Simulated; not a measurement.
System: N on a slab of content Au.

The given structure:
```
CELL_PARAMETERS angstrom
2.91620 0.00000 0.00000
-1.45810 2.52550 0.00000
0.00000 0.00000 24.14320
ATOMIC_POSITIONS crystal
Au 0.66667 0.33333 0.35207
Au 0.33333 0.66667 0.45069
Au 0.00000 0.00000 0.54773
Au 0.66667 0.33333 0.64657
```

Input of one of the runs behind the figure:
```
crystal:
  lattice:
    - [2.9162060726, 0.0, 0.0]
    - [-1.4581030363, 2.5255085416, 0.0]
    - [0.0, 0.0, 26.1432168628]
  atoms:
    - { symbol: Au, position: [0.6666666667, 0.3333333333, 0.3251321383] }
    - { symbol: Au, position: [0.3333333333, 0.6666666667, 0.4162101529] }
    - { symbol: Au, position: [0.0, 0.0, 0.5058281416] }
    - { symbol: Au, position: [0.6666666667, 0.3333333333, 0.5971069335] }
    - { symbol: "N", position: [0.0, 0.0, 0.643772958] }
basis:
  ecutwfc: 500
kpoints:
  mp_grid: { grid: [12, 12, 1] }
hamiltonian:
  xc: r2scan
scf:
  occupations: { method: gaussian, width: 0.1 }
output:
  forces: true
  eigenvalues: true
  write_density: true
  write_potential: true
  elf: true
  volumetric_format: npy
relax:
  adjacent_minimum: "off"
  f_tol: 0.03
  max_steps: 70
  constraints: [{ sites: [0, 1] }]
efield:
  axis: 3
  dipole_correction: true
  ramp_width: 0.04
```

Command:
```bash
dft run input.yaml --threads 2 --pin off --max-ram 5120MiB --backend cpu --events-out ev --progress --plain --runs-dir out
```

Computed with an electronic-structure code: adsorption at several starting sites on a slab cut from the named crystal, one adsorbate a surface cell, the lower planes held, the adsorption energy counts from the clean slab and the free, spin-polarised adsorbate, negative where bound, plane waves with PAW datasets, Γ-centred k mesh. Level: r2SCAN, no spin polarisation.

```tsv
setting	value
crystal formula	Au
crystal space group number	225
Miller index h	1
Miller index k	1
Miller index l	1
top plane	Au
bottom plane	Au
planes	4
surface cell	(1, 1)
slab thickness as cut	7.14 Å
vacuum	17 Å
surface area	7.365 Å²
wave cutoff	500 eV
k mesh	12×12×1
occupations	Gaussian
smearing width	0.1 eV
boundary	dipole corrected
adsorbate	N
```

Sites are named by a rule of distances and placed in fractions of the cell vectors a and b; the slab's top layers relax too; key: 1 = top site at (0.67, 0.33); 2 = hollow site at (0.00, 0.00); 3 = bridge site at (0.17, 0.83).

Predict the adsorption energy of each starting site.

The adsorbate slid sideways from no. 3 (by 0.9 Å). Among these starts the lowest is no. 3, at −0.960 eV; the next, no. 2, is 0.191 eV higher. In rising order: no. 3 (−0.960), no. 2 (−0.769), no. 1 (0.066), in eV.

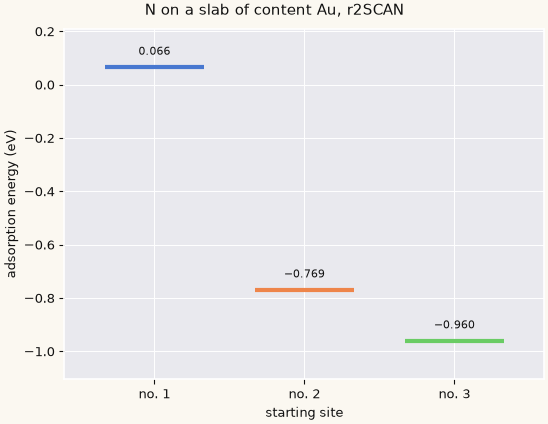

Note: no spin polarisation, a magnetic state may lie lower; open-shell adsorbate run without spin; xc potential rough in thin density.

Run times: 4 timed runs behind this (r2SCAN relaxation; inputs of 4 to 5 atoms) took 28 s to 4.9 min of wall time each, on 2 threads of Intel Xeon 6975P-C (Granite Rapids) or Intel Xeon Platinum 8375C (Ice Lake). The hosts were shared, so the times are rough. The program was a development build.
